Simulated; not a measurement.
**C3H3FOSe: single-point calculation**

C3H3FOSe, SMILES OC1(F)C=C[Se]1, computed with RHF-CCSD(T), frozen core/def2-TZVPP.

The geometry comes from this level: PBE0-D4/def2-TZVP.

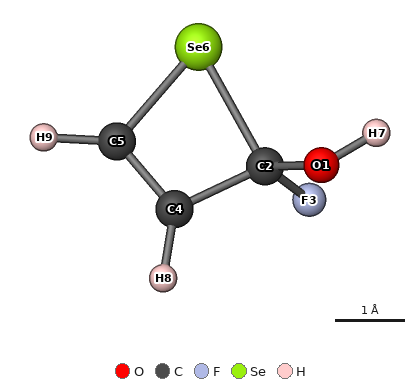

The input geometry (ball-and-stick view, seen at a tilt; atoms are numbered from 1 in the order of the input).

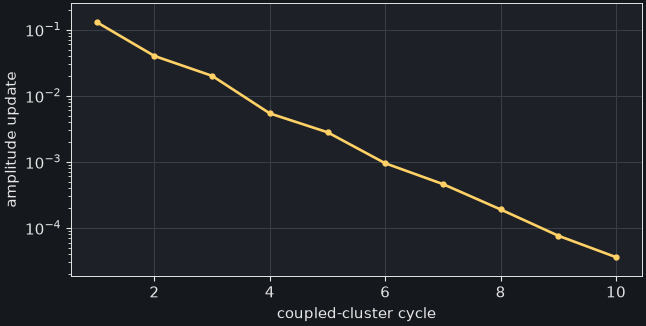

Convergence of the coupled-cluster equations: amplitude update against the coupled-cluster cycle. The residual falls at every step.

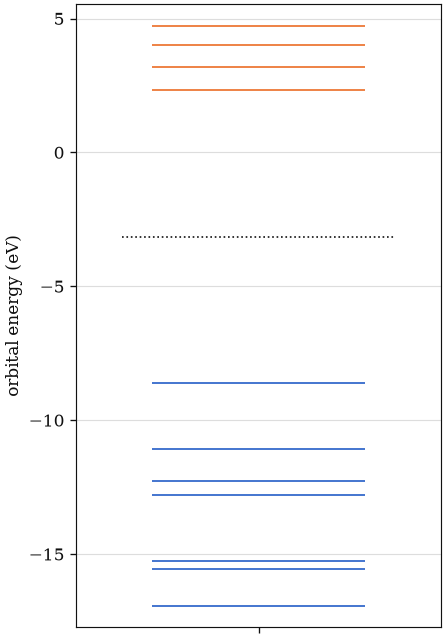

Orbital energies near the frontier; the dotted line parts filled from empty levels, and levels within 0.02 eV of each other stand side by side. Highest filled −8.62 eV, lowest empty 2.34 eV, 10.96 eV apart.

These pictures come from the run below.

Input file:
```yaml
crystal:
  periodic: [false, false, false]
  atoms:
    - {symbol: O, position_ang: [1.442989, -1.007837, -0.227150]}
    - {symbol: C, position_ang: [0.480296, -0.104505, -0.506207]}
    - {symbol: F, position_ang: [0.405797, 0.095029, -1.851796]}
    - {symbol: C, position_ang: [-0.829619, -0.384635, 0.161811]}
    - {symbol: C, position_ang: [-1.008483, 0.694202, 0.914702]}
    - {symbol: Se, position_ang: [0.551338, 1.704310, 0.485339]}
    - {symbol: H, position_ang: [2.272004, -0.732469, -0.635146]}
    - {symbol: H, position_ang: [-1.428596, -1.278965, 0.040305]}
    - {symbol: H, position_ang: [-1.797325, 0.968568, 1.601042]}
basis:
  gaussian: {orbitals: def2-TZVPP}
correlation: {method: ccsd_t}
output: {orbitals: {seedname: orbitals}}
```

Run as:
```bash
dft run in.yaml --threads 4 --pin off --events-out ev --progress --plain --max-ram 10444MiB
```

Output:
```
Functional definition: HF
  name "HF"
  cite "Fock, Z. Phys. 61, 126 (1930) doi:10.1007/BF01340294"
  parent pbe
  exchange = exact_x
  correlation = 0
1568 factors; integrals over basis functions are off by at most 9.0e-4 eV
mean field evaluation 1: about -73182.0473 eV, gradient 4.2e1 eV
mean field evaluation 2: about -73182.4115 eV, gradient 4.2e1 eV
mean field evaluation 4: about -73186.2946 eV, gradient 4.2e0 eV
mean field evaluation 8: about -73186.3729 eV, gradient 4.2e-1 eV
mean field evaluation 16: about -73186.3746 eV, gradient 1.5e-6 eV
mean field -73186.37455841 eV, -2689.5496575152 hartree, gradient 1.5e-6 eV, S^2 0.000000; 0 other end points of the search recorded, 0 dependent functions left out; unrestricted orbitals would lower it
14 core orbitals not correlated: weight in the atoms' cores, before any rotation towards them, 1.000 or more for the frozen orbitals, at most 0.000 for the correlated occupied ones
reference -73186.37455841 eV, -2689.5496575152 hartree; 22, 22 occupied and 209, 209 virtual orbitals, 1568 factors
second order -33.46454013 eV of doubles, -0.00000000 eV of singles
cycle   1  -32.83567502 eV  change    6.3e-1 eV  update   1.3e-1
cycle   2  -33.66493613 eV  change   -8.3e-1 eV  update   4.0e-2
cycle   3  -33.84268131 eV  change   -1.8e-1 eV  update   2.0e-2
cycle   4  -33.82244030 eV  change    2.0e-2 eV  update   5.4e-3
cycle   5  -33.82073109 eV  change    1.7e-3 eV  update   2.8e-3
cycle   6  -33.82319050 eV  change   -2.5e-3 eV  update   9.5e-4
cycle   7  -33.82277403 eV  change    4.2e-4 eV  update   4.6e-4
cycle   8  -33.82242517 eV  change    3.5e-4 eV  update   1.9e-4
cycle   9  -33.82249004 eV  change   -6.5e-5 eV  update   7.6e-5
cycle  10  -33.82249724 eV  change   -7.2e-6 eV  update   3.6e-5
perturbative correction -1.48269430 eV, -0.0544880105 hartree
Total energy: -73221.67974995 eV, -2690.8470993736 hartree
```

Key numbers:

| quantity | value |
| --- | --- |
| outcome | converged |
| total energy | −73221.6797 eV |
| mean-field energy | −73186.3746 eV |
| CCSD correlation | −33.8225 eV |
| (T) correction | −1.4827 eV |
| T1 diagnostic | 0.012 |
| SCF solution under orbital rotations | stable within restricted orbitals |
| HOMO | −8.62 eV |
| LUMO | 2.34 eV |
| hardware | 4 threads of AMD EPYC, 15 GiB of memory available, shared host |
| wall time | 78 s (CPU time 5.2 min) |
| peak memory | 5.6 GiB |
